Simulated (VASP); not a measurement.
# Dynamics of Cs2PdCl4 at finite temperature, part 3 of 3

Wanted: temperature, pressure and structure of Cs2PdCl4 along a short trajectory. The start is a cell from a database of measured crystal structures.

VASP 6.6.1; PBEsol; plane waves and PAW (Cs_sv, Pd, Cl).

So far. Step 2 (Relax the host): The run ended after 5 ionic steps, 0.018 eV below its first step, once forces and stress met EDIFFG = -0.02.

## (3) Molecular dynamics (continued)

Rows from the run:

```csv
time (fs),T (K),potential (meV/atom)
2.0,2138,0.0
36.0,1704,100.6
68.0,2183,203.2
102.0,2054,230.4
134.0,1817,226.2
168.0,1813,264.1
202.0,1716,275.9
234.0,2292,309.7
268.0,2069,313.2
300.0,1968,352.5
334.0,2092,287.3
368.0,1664,339.5
400.0,2514,287.7
434.0,2159,332.2
466.0,2137,378.4
500.0,2669,335.8
```

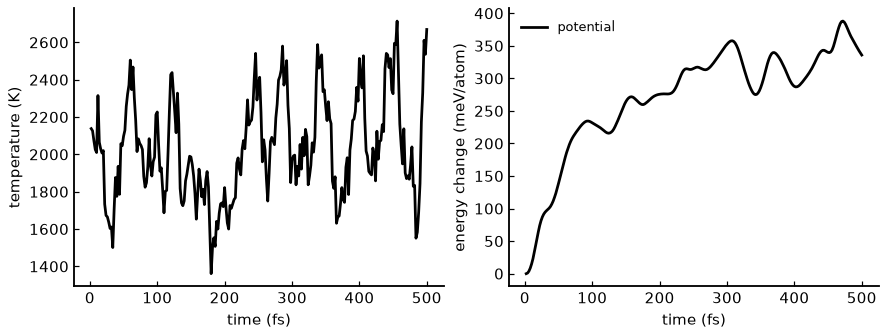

Temperature and energies against time.

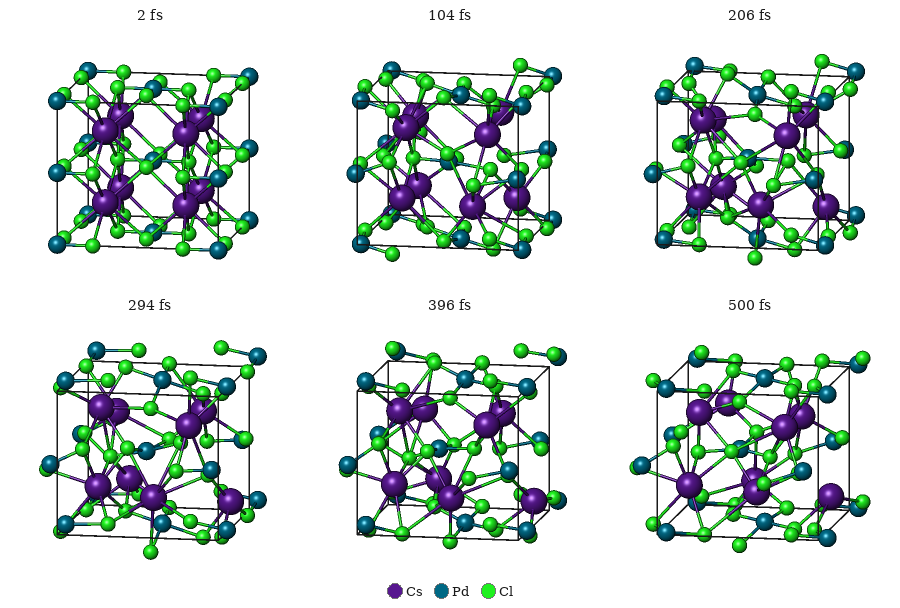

6 frames of the run.

Mean square displacement at the end: Cs 3.9 Å², Pd 0.83 Å², Cl 1.9 Å².

Positions (Å) and forces (eV/Å) at 500.0 fs:

```xyz
28
Lattice="7.358 7.358 0.000 -7.358 7.358 0.000 0.000 0.000 9.266" Properties=species:S:1:pos:R:3:forces:R:3 pbc="T T T"
Cs   -3.402   11.102    1.897    0.037   -0.267   -0.009
Cs   -3.357    7.904    6.599    0.135   -0.384    0.175
Cs    5.019    7.539    2.961   -0.218   -0.396   -0.453
Cs    3.026    5.742    7.172    1.597   -1.036    0.330
Cs   -2.358    4.038    1.917    0.699    0.646    0.288
Cs   -1.117    2.909    6.889    0.567    0.941    0.528
Cs    1.475    9.917    2.522   -0.240    0.161   -0.648
Cs   -0.091   10.757    6.654    0.466   -0.034    0.258
Pd   -0.143    0.811    0.264    0.127   -1.033    0.758
Pd   -6.535    6.835    4.466    0.675   -0.174    0.438
Pd   -0.752    7.554    9.254    1.114   -2.044   -0.430
Pd    0.364    6.421    4.632    2.901   -1.117    0.616
Cl    0.310    5.562    0.283   -0.832   -0.331    0.535
Cl    2.484    4.815    4.410   -1.133    0.134   -0.258
Cl   -5.507    7.029    0.503   -1.152    0.890   -0.246
Cl   -4.272    5.768    3.739   -1.569    0.642    0.519
Cl   -0.864   12.992    0.314   -0.319    0.993   -0.276
Cl   -0.111   12.284    3.931   -0.917   -0.936   -0.601
Cl   -2.907    6.865    0.548    1.138   -0.191    0.139
Cl   -1.554    5.450    5.366    0.198   -0.135   -0.612
Cl   -1.726    9.482    8.989   -0.399    1.728   -0.165
Cl   -0.757    8.145    4.277   -2.047    2.267   -0.486
Cl    4.851    9.002    9.252    0.251   -0.762    0.280
Cl    6.361    7.696    5.660   -0.074   -1.910   -0.347
Cl    0.928    2.898    1.095   -0.681   -1.374   -0.457
Cl   -5.837    8.809    5.069    0.934    1.444   -0.321
Cl    1.237    7.624    7.953   -1.633    2.768    0.755
Cl    2.146    8.083    4.924    0.355   -0.474   -0.262
```

Numbers from this step:

```
electronic cycles                          : 1027
electrons                                  : 224
mean temperature over the second half      : 2120 K
mean potential energy over the second half : -3.312 eV/atom
```

The pair distribution g(r) has structure finer than the step of the table below, so its rows give means over 0.5 Å, whole bins alone (the curve runs from 0.0429 to 5.96 Å). Peaks (Å: height): Cl-Cl 3.47: 1.96, 5.70: 1.28; Cl-Cs 3.13: 3.21, 3.56: 2.52; Cl-Pd 2.27: 8.20, 5.53: 1.58; Cs-Cs 3.99: 1.37, 4.67: 1.29, 4.84: 1.78, 5.36: 1.68; Cs-Pd 3.73: 3.14, 4.07: 2.74, 4.59: 2.34, 5.10: 1.64.

Second half of the stage. The pair distribution g(r) by r; means over each step:

```csv
r (Å),Cl-Cl,Cl-Cs,Cl-Pd,Cs-Cs,Cs-Pd,Pd-Pd
1.5,0,0,0,0,0,0
2.0,0,0,2.24,0,0,0
2.5,0.123,0.0800,4.63,0,0,0
3.0,0.990,1.88,0.263,0.108,0.0452,0
3.5,1.53,2.20,0.197,0.632,1.65,0.0268
4.0,0.747,1.16,0.417,0.700,2.17,1.00
4.5,0.830,0.656,0.543,0.848,1.52,0.558
5.0,0.992,0.753,1.04,1.38,1.51,1.33
5.5,1.11,0.905,1.19,1.20,0.860,0.651
```

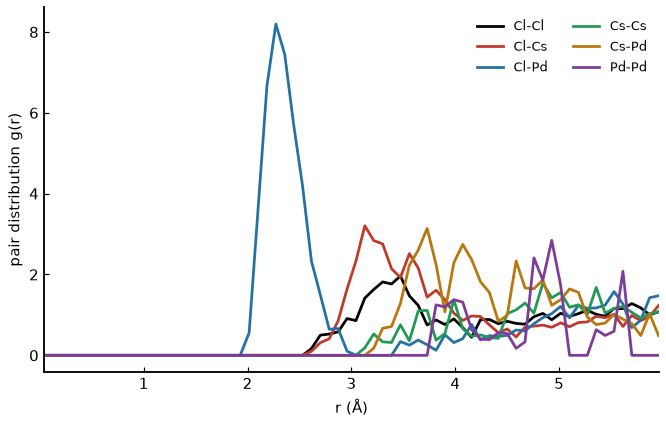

Pair distribution g(r), plotted against r.

Beyond half the shortest lattice vector, 4.6 Å, g(r) counts periodic images.

From every step, with the plain mean of all displacements taken off; figures from the saved frames alone differ a little. The mean square displacement by time:

```csv
time (fs),Cs (Å²),Pd (Å²),Cl (Å²)
50,0.106,0.0696,0.236
100,0.512,0.343,0.502
150,1.15,0.499,0.694
200,1.94,0.457,0.829
250,2.65,0.410,0.975
300,3.20,0.457,1.12
350,3.55,0.539,1.23
400,3.69,0.747,1.44
450,3.82,0.948,1.54
```

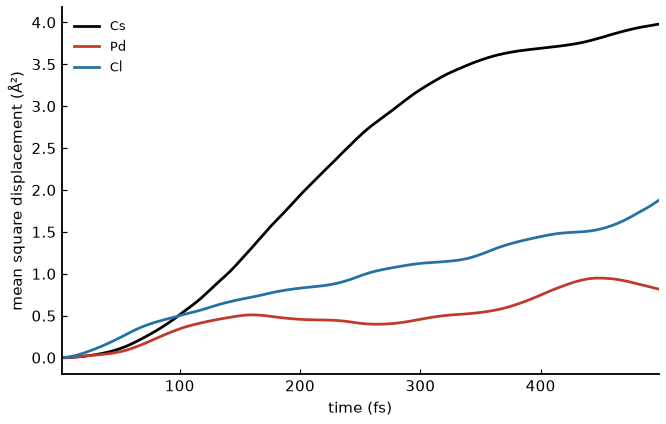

Mean square displacement against time.

## (4) What came out

```json
{
 "stage 1 (csvr, 2000 to 2000 K)": "mean temperature over the second half 2120 K"
}
```

In words: Over the second half of the last stage the temperature averages 2120 K, against a target of 2000 K at its end. The stage lasts 498 fs, and over its second half the mean square displacements average 3.5 Å² for Cs, 0.66 Å² for Pd and 1.3 Å² for Cl. The run is short and the cell small, so averages carry sampling noise and a crystal can overheat past its melting point. Pair distances beyond half the cell's width count periodic images.

What the underlying runs cost (VASP, PBEsol, Cs2PdCl4), all on 4 MPI ranks of AMD EPYC 7R43 (Zen 3), shared host:

| run | atoms | k-mesh | cutoff | wall time |
| --- | --- | --- | --- | --- |
| cell relaxation | 7 | 3×3×4 | 350 eV | 69 s |
| dynamics of 250 steps | 28 | 1×1×1 | 230 eV | 9.2 min |

[Lines on the potential files, build, host, timing and source positions are cut from VASP's logs without a mark.]

[Logs are printed without paths, hosts, clocks, repeated set-up lines and the standing remarks that a program may print on its own settings, such as how far it seeks lower states.]

[Hosts, paths, dates, database ids (printed as entryN), source tags and the programs' standing remarks are cut or masked in the printed files.]

[Runs that stopped without an error message from VASP are left out.]
